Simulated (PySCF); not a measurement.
Excited-state calculation of GaNH3Br

GaNH3Br, computed with TDDFT (SVWN5)/def2-TZVP, RKS (PySCF 2.14.0).

The geometry comes from this level: PBE0-D4/def2-TZVP.

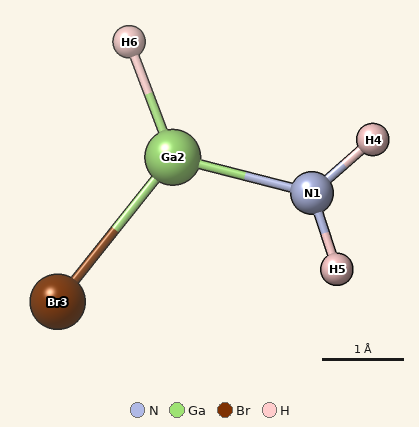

Fig. 1: The structure (ball-and-stick view, seen at a tilt; atoms are numbered from 1 in the order of the input). Sticks mark near contacts. Bond lengths as drawn: Br–Ga 2.29 Å, Ga–H 1.55 Å, Ga–N 1.80 Å and H–N 1.01 Å.

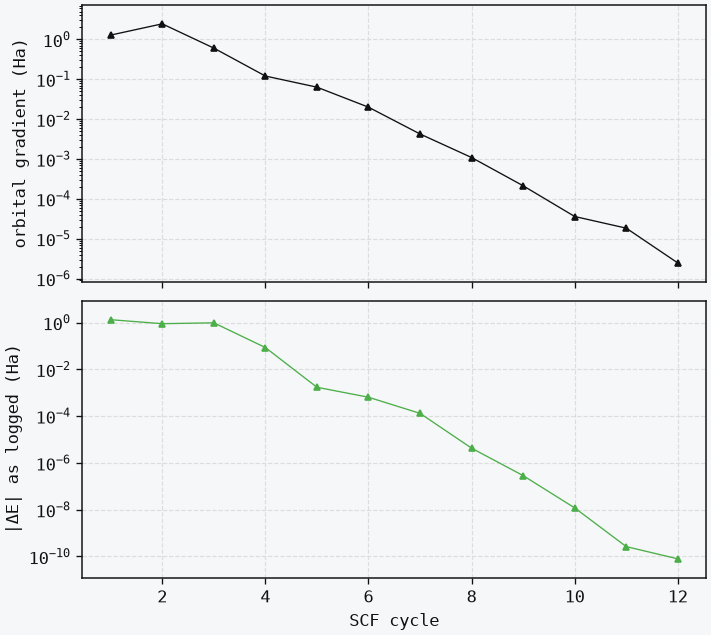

Fig. 2: Convergence of the self-consistent field: orbital gradient and size of the energy change against the SCF cycle. The residual falls almost steadily, with no more than small rises.

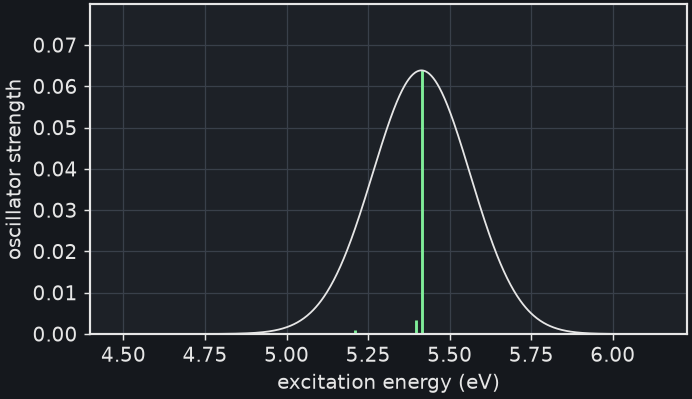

Fig. 3: Computed excitations as sticks (degenerate states added up, dark ones marked on the axis), with a Gaussian envelope of 0.35 eV full width at half maximum, scaled to the tallest. Of the 3 states the lowest lies at 5.21 eV (f = 0.001); the strongest line is at 5.42 eV, or 229 nm (f = 0.064).

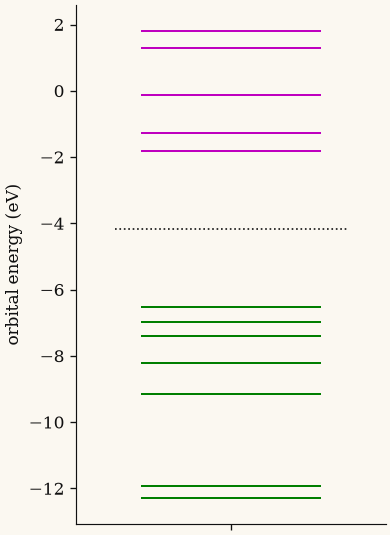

Fig. 4: Orbital energies near the frontier; the dotted line parts filled from empty levels, and levels within 0.02 eV of each other stand side by side. Highest filled −6.54 eV, lowest empty −1.82 eV, 4.72 eV apart.

The input that produced these results follows, with the program's output.

## Input (input.py)
```python
from pyscf import gto, dft, tdscf

mol = gto.Mole()
mol.atom = [
    ('N', (-0.577800, 0.217600, -0.823700)),
    ('Ga', (0.349600, 0.051800, 0.710300)),
    ('Br', (1.605200, -1.863400, 0.833300)),
    ('H', (-1.177000, 0.995300, -1.039700)),
    ('H', (-0.547200, -0.468200, -1.558400)),
    ('H', (0.347300, 1.066900, 1.878100)),
]
mol.verbose = 4
mol.max_memory = 1860
mol.charge = 0
mol.basis = 'def2-tzvp'
mol.build()

mf = dft.RKS(mol)
mf.xc = 'svwn'
mf.grids.level = 4
mf.conv_tol = 1e-10
mf.kernel()
if not mf.converged:
    mf = mf.newton().run(mf.mo_coeff, mf.mo_occ)

etot = mf.e_tot
print('E(%s) = %.9f' % ('SVWN5', etot))

td = mf.TDDFT()
td.nstates = 3
td.kernel()
td.analyze()
roots = td.e * 27.211386
osc = td.oscillator_strength()
print('state   eV      nm      f')
for i, (w, f) in enumerate(zip(roots, osc), 1):
    print('%3d %9.4f %8.1f %9.5f' % (i, w, 1239.842 / w, f))
```

Launched with:
```bash
OMP_NUM_THREADS=1 python input.py
```

## What the program printed
```
PySCF version 2.14.0

[INPUT] num. atoms = 6
[INPUT] num. electrons = 76
[INPUT] charge = 0
[INPUT] spin (= nelec alpha-beta = 2S) = 0
[INPUT] symmetry False subgroup None
[INPUT] Mole.unit = angstrom
[INPUT] Symbol           X                Y                Z      unit          X                Y                Z       unit  Magmom
[INPUT]  1 N     -0.577800000000   0.217600000000  -0.823700000000 AA   -1.091883754774   0.411204404705  -1.556567408804 Bohr   0.0
[INPUT]  2 Ga     0.349600000000   0.051800000000   0.710300000000 AA    0.660648253148   0.097887813252   1.342272466279 Bohr   0.0
[INPUT]  3 Br     1.605200000000  -1.863400000000   0.833300000000 AA    3.033388375152  -3.521315660515   1.574708779600 Bohr   0.0
[INPUT]  4 H     -1.177000000000   0.995300000000  -1.039700000000 AA   -2.224207648613   1.880844411780  -1.964748251710 Bohr   0.0
[INPUT]  5 H     -0.547200000000  -0.468200000000  -1.558400000000 AA   -1.034058135362  -0.884769771521  -2.944949192522 Bohr   0.0
[INPUT]  6 H      0.347300000000   1.066900000000   1.878100000000 AA    0.656301883061   2.016148802298   3.549094634546 Bohr   0.0

nuclear repulsion = 399.768308496455
number of shells = 55
number of NR pGTOs = 273
number of NR cGTOs = 145
basis = def2-tzvp
ecp = {}

******** <class 'pyscf.dft.rks.RKS'> ********
method = RKS
initial guess = minao
damping factor = 0
level_shift factor = 0
DIIS = <class 'pyscf.scf.diis.CDIIS'>
diis_start_cycle = 1
diis_space = 8
diis_damp = 0
SCF conv_tol = 1e-10
SCF conv_tol_grad = None
SCF max_cycles = 50
direct_scf = True
direct_scf_tol = 1e-13
XC library pyscf.dft.libxc version 7.0.0
    S. Lehtola, C. Steigemann, M. J.T. Oliveira, and M. A.L. Marques.,  SoftwareX 7, 1–5 (2018)
XC functionals = svwn
    P. A. M. Dirac.,  Math. Proc. Cambridge Philos. Soc. 26, 376 (1930)
    F. Bloch.,  Z. Phys. 57, 545 (1929)
    S. H. Vosko, L. Wilk, and M. Nusair.,  Can. J. Phys. 58, 1200 (1980)
radial grids:
    Treutler-Ahlrichs [JCP 102, 346 (1995); DOI:10.1063/1.469408] (M4) radial grids

becke partition: Becke, JCP 88, 2547 (1988); DOI:10.1063/1.454033
pruning grids: <function nwchem_prune>
grids dens level: 4
symmetrized grids: False
atomic radii adjust function: <function treutler_atomic_radii_adjust>
small_rho_cutoff = 0
Set gradient conv threshold to 1e-05
Initial guess from minao.
tot grids = 135568
init E= -4547.15796415203
  HOMO = -0.303802391875903  LUMO = -0.0783994688647369  gap/eV = 6.13353
cycle= 1 E= -4548.47521201919  delta_E= -1.32  |g|= 1.29  |ddm|= 2.07
  HOMO = -0.156299593740933  LUMO = -0.0503826108342596  gap/eV = 2.88215
cycle= 2 E= -4547.58292358897  delta_E= 0.892  |g|= 2.47  |ddm|= 1.86
  HOMO = -0.230326904080512  LUMO = -0.0553537208671272  gap/eV = 4.76126
cycle= 3 E= -4548.5552877429  delta_E= -0.972  |g|= 0.608  |ddm|= 1.67
  HOMO = -0.241304007042146  LUMO = -0.0572257868513202  gap/eV = 5.00902
cycle= 4 E= -4548.64055284758  delta_E= -0.0853  |g|= 0.121  |ddm|= 0.398
  HOMO = -0.243329422930769  LUMO = -0.0707165084279039  gap/eV = 4.69704
cycle= 5 E= -4548.64226036302  delta_E= -0.00171  |g|= 0.0636  |ddm|= 0.138
  HOMO = -0.238368347921454  LUMO = -0.0662796835864375  gap/eV = 4.68277
cycle= 6 E= -4548.64290096253  delta_E= -0.000641  |g|= 0.02  |ddm|= 0.0612
  HOMO = -0.239730111936873  LUMO = -0.0666626642425182  gap/eV = 4.70941
cycle= 7 E= -4548.64303198875  delta_E= -0.000131  |g|= 0.00425  |ddm|= 0.0224
  HOMO = -0.240187979816579  LUMO = -0.0667858928940791  gap/eV = 4.71851
cycle= 8 E= -4548.64303624652  delta_E= -4.26e-06  |g|= 0.00109  |ddm|= 0.00443
  HOMO = -0.240209497414444  LUMO = -0.0667342492366744  gap/eV = 4.72050
cycle= 9 E= -4548.64303653282  delta_E= -2.86e-07  |g|= 0.000213  |ddm|= 0.00117
  HOMO = -0.2402097682241  LUMO = -0.0667500164432716  gap/eV = 4.72008
cycle= 10 E= -4548.64303654474  delta_E= -1.19e-08  |g|= 3.61e-05  |ddm|= 0.000221
  HOMO = -0.240208588106194  LUMO = -0.0667471070162272  gap/eV = 4.72013
cycle= 11 E= -4548.643036545  delta_E= -2.64e-10  |g|= 1.84e-05  |ddm|= 4.36e-05
  HOMO = -0.240208561924413  LUMO = -0.0667465962047001  gap/eV = 4.72014
cycle= 12 E= -4548.64303654508  delta_E= -7.91e-11  |g|= 2.46e-06  |ddm|= 1.41e-05
  HOMO = -0.240208680900219  LUMO = -0.0667470582703426  gap/eV = 4.72013
Extra cycle  E= -4548.64303654508  delta_E= 2.73e-12  |g|= 2.8e-06  |ddm|= 5.24e-06
converged SCF energy = -4548.64303654508
E(SVWN5) = -4548.643036545

******** <class 'pyscf.tdscf.rks.CasidaTDDFT'> for <class 'pyscf.dft.rks.RKS'> ********
nstates = 3 singlet
deg_eia_thresh = 1.000e-03
wfnsym = None
conv_tol = 1e-05
eigh lindep = 1e-12
eigh level_shift = 0
eigh max_cycle = 100

Excitation energies (eV)
[5.20987798 5.39701867 5.41554561]

** Singlet excitation energies and oscillator strengths **
      37 -> 39        0.70628
      38 -> 40       -0.70340
      36 -> 39       -0.19302
      37 -> 40       -0.14960
      38 -> 39        0.64834

** Transition electric dipole moments (AU) **
state          X           Y           Z        Dip. S.      Osc.
  1        -0.0672     -0.0419      0.0359      0.0076      0.0010
  2        -0.1146     -0.0851      0.0767      0.0263      0.0035
  3         0.4395     -0.3413      0.4143      0.4813      0.0639

** Transition velocity dipole moments (imaginary part, AU) **
state          X           Y           Z        Dip. S.      Osc.
  1        -0.0146     -0.0091      0.0078      0.0004      0.0012
  2        -0.0270     -0.0194      0.0173      0.0014      0.0047
  3         0.0827     -0.0660      0.0754      0.0169      0.0566

** Transition magnetic dipole moments (imaginary part, AU) **
state          X           Y           Z
  1        -0.3403      0.3379     -0.2428
  2        -0.0178     -0.2715     -0.3294
  3        -0.2433     -0.1455      0.1388
state   eV      nm      f
  1    5.2099    238.0   0.00096
  2    5.3970    229.7   0.00347
  3    5.4155    228.9   0.06386
```

## Key numbers

- outcome: converged
- total energy: −4548.643037 hartree
- basis functions: 145
- HOMO: −6.54 eV
- LUMO: −1.82 eV
- dipole moment: 2.63 D
- lowest excitation: 5.21 eV
- hardware: 1 thread of Arm Neoverse V1, 24 GiB of memory available, shared host
- wall time: 2.6 min
- peak memory: 0.72 GiB
